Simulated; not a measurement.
## Single-point calculation, with input and output: C5H15NO3Ti

C5H15NO3Ti (Ti(NMe2)(OMe)3), computed with RKS PBE-D4/def2-TZVP.

The geometry comes from this level: r2SCAN-D4/def2-SVP. Figures and captions count atoms from 1; the log counts them from 0 in places.

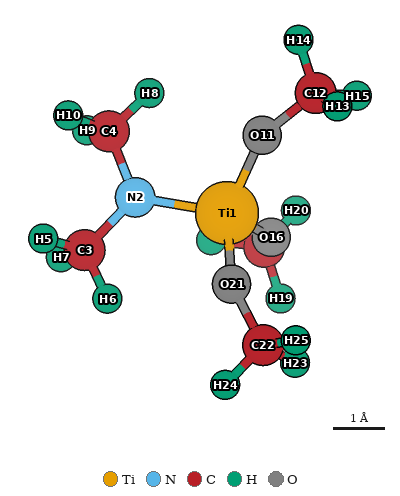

*The input geometry (ball-and-stick view, seen at a tilt; atoms are numbered from 1 in the order of the input). Sticks mark near contacts.*

### Input
```yaml
crystal:
  periodic: [false, false, false]
  atoms:
    - {symbol: Ti, position_ang: [0.058839, -0.288678, -0.332980]}
    - {symbol: N, position_ang: [-0.012901, -0.028971, 1.538433]}
    - {symbol: C, position_ang: [-1.252373, -0.006403, 2.278601]}
    - {symbol: C, position_ang: [1.164283, 0.130894, 2.358973]}
    - {symbol: H, position_ang: [-1.278119, -0.799548, 3.055208]}
    - {symbol: H, position_ang: [-2.107526, -0.172073, 1.604864]}
    - {symbol: H, position_ang: [-1.407659, 0.961827, 2.798745]}
    - {symbol: H, position_ang: [2.074401, 0.062114, 1.743177]}
    - {symbol: H, position_ang: [1.175607, 1.110076, 2.881670]}
    - {symbol: H, position_ang: [1.225574, -0.654847, 3.141119]}
    - {symbol: O, position_ang: [1.653308, -1.012897, -0.731321]}
    - {symbol: C, position_ang: [2.672965, -1.355772, -1.608323]}
    - {symbol: H, position_ang: [2.427182, -2.273554, -2.175509]}
    - {symbol: H, position_ang: [3.610932, -1.546400, -1.053592]}
    - {symbol: H, position_ang: [2.870603, -0.545615, -2.336629]}
    - {symbol: O, position_ang: [-0.075469, 1.315325, -1.142228]}
    - {symbol: C, position_ang: [-0.171077, 2.684551, -0.919491]}
    - {symbol: H, position_ang: [-0.251847, 2.918771, 0.160417]}
    - {symbol: H, position_ang: [-1.061145, 3.103340, -1.427411]}
    - {symbol: H, position_ang: [0.717483, 3.211755, -1.317434]}
    - {symbol: O, position_ang: [-1.380994, -1.243360, -0.832582]}
    - {symbol: C, position_ang: [-2.435191, -1.364401, -1.731001]}
    - {symbol: H, position_ang: [-2.556793, -0.446789, -2.338825]}
    - {symbol: H, position_ang: [-3.384839, -1.545141, -1.193194]}
    - {symbol: H, position_ang: [-2.275224, -2.214183, -2.420693]}
basis:
  gaussian: {orbitals: def2-TZVP, initial_orbitals: start.molden}
hamiltonian: {xc: pbe, dispersion: d4}
scf: {omitted_lower_state_checks: [starts]}
output: {forces: true, orbitals: {seedname: orbitals}}
```

Run on 4 threads of Arm Neoverse V1, 23 GiB of memory available, shared host.

Launch command:
```bash
dft run in.yaml --threads 4 --pin off --events-out ev --progress --plain --max-ram 6963MiB
```

### Output
```
Functional definition: PBE
  name "PBE"
  cite "Perdew, Burke & Ernzerhof, Phys. Rev. Lett. 77, 3865 (1996) doi:10.1103/PhysRevLett.77.3865"
  parent pbe
  parameter kappa = 0.804
  parameter beta = 0.06672455060314922
  exchange = pbe_x(kappa = kappa, mu = beta*pi^2/3)
  correlation = pbe_c(beta = beta)
these checks for a lower state are left out or cut short: starts
2581 factors; their error is unknown
mean field evaluation 1: about -36163.9623 eV, gradient 1.5e1 eV
mean field evaluation 2: about -36164.2965 eV, gradient 3.8e-1 eV
mean field evaluation 4: about -36164.2311 eV, gradient 1.1e-3 eV
mean field -36164.23108866 eV, -1329.0109795121 hartree, gradient 1.4e-5 eV, S^2 0.000000; 0 other end points of the search recorded, 0 dependent functions left out
the calculation of the forces begins
reference -36164.23116248 eV, -1329.0109822250 hartree; 49, 49 occupied and 365, 365 virtual orbitals, 2581 factors
Total energy: -36164.83937446 eV, -1329.0333336027 hartree
Atom 0 at     0.058839    -0.288678    -0.332980 Å, force     0.002335    -0.040520     0.110257 eV/Å
Atom 1 at    -0.012901    -0.028971     1.538433 Å, force    -0.007264     0.016018     0.155506 eV/Å
Atom 2 at    -1.252373    -0.006403     2.278601 Å, force    -0.189023    -0.001026     0.146325 eV/Å
Atom 3 at     1.164283     0.130894     2.358973 Å, force     0.177345     0.021756     0.157915 eV/Å
Atom 4 at    -1.278119    -0.799548     3.055208 Å, force     0.013559     0.031247    -0.034737 eV/Å
Atom 5 at    -2.107526    -0.172073     1.604864 Å, force     0.048155     0.019195     0.047782 eV/Å
Atom 6 at    -1.407659     0.961827     2.798745 Å, force     0.014658    -0.037255    -0.032589 eV/Å
Atom 7 at     2.074401     0.062114     1.743177 Å, force    -0.051806     0.013201     0.044942 eV/Å
Atom 8 at     1.175607     1.110076     2.881670 Å, force    -0.007630    -0.038744    -0.032981 eV/Å
Atom 9 at     1.225574    -0.654847     3.141119 Å, force    -0.014217     0.029636    -0.035901 eV/Å
Atom 10 at     1.653308    -1.012897    -0.731321 Å, force     0.215288    -0.121739     0.080007 eV/Å
Atom 11 at     2.672965    -1.355772    -1.608323 Å, force     0.329336    -0.111688    -0.283944 eV/Å
Atom 12 at     2.427182    -2.273554    -2.175509 Å, force    -0.012468     0.038888     0.032461 eV/Å
Atom 13 at     3.610932    -1.546400    -1.053592 Å, force    -0.050356     0.013856    -0.000567 eV/Å
Atom 14 at     2.870603    -0.545615    -2.336629 Å, force    -0.026627    -0.026956     0.039543 eV/Å
Atom 15 at    -0.075469     1.315325    -1.142228 Å, force    -0.005857     0.131936    -0.290082 eV/Å
Atom 16 at    -0.171077     2.684551    -0.919491 Å, force    -0.033802     0.462266     0.085301 eV/Å
Atom 17 at    -0.251847     2.918771     0.160417 Å, force     0.004745    -0.018840    -0.070357 eV/Å
Atom 18 at    -1.061145     3.103340    -1.427411 Å, force     0.041319    -0.047541     0.024350 eV/Å
Atom 19 at     0.717483     3.211755    -1.317434 Å, force    -0.037055    -0.052385     0.018208 eV/Å
Atom 20 at    -1.380994    -1.243360    -0.832582 Å, force    -0.163382    -0.253722     0.055212 eV/Å
Atom 21 at    -2.435191    -1.364401    -1.731001 Å, force    -0.322500    -0.029017    -0.285198 eV/Å
Atom 22 at    -2.556793    -0.446789    -2.338825 Å, force     0.012899    -0.038906     0.030662 eV/Å
Atom 23 at    -3.384839    -1.545141    -1.193194 Å, force     0.045090     0.010737     0.003545 eV/Å
Atom 24 at    -2.275224    -2.214183    -2.420693 Å, force     0.017260     0.029605     0.034341 eV/Å
Dipole moment:    -0.018798     0.148128    -0.004979 e Å
Checks for a lower state left out: starts
```

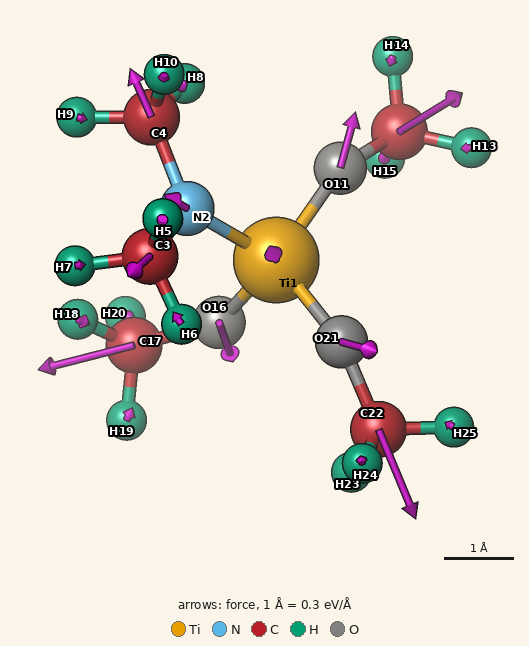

*Forces on the atoms as pink arrows (ball-and-stick view, seen at a tilt; atoms are numbered from 1 in the order of the input).*

The largest act on C17 (0.47 eV/Å); C12 (0.45 eV/Å); C22 (0.43 eV/Å); O16 (0.32 eV/Å), among others. The geometry is not a stationary point of this energy.

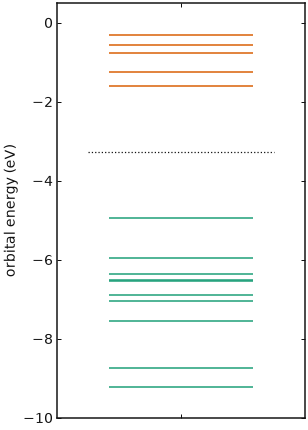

*Orbital energies near the frontier; the dotted line parts filled from empty levels, and levels within 0.02 eV of each other stand side by side.*

Highest filled −4.94 eV, lowest empty −1.61 eV, 3.33 eV apart.

### Results in brief

| quantity | value |
| --- | --- |
| outcome | converged |
| total energy | −36164.8394 eV |
| mean-field energy | −36164.2312 eV |
| dispersion energy | −0.6082 eV |
| SCF solution under orbital rotations | stable |
| HOMO | −4.94 eV |
| LUMO | −1.61 eV |
| largest force (length of the vector) | 0.471 eV/Å |
| dipole moment | 0.72 D |
| wall time | 11 s (CPU time 40 s) |
| peak memory | 0.95 GiB |
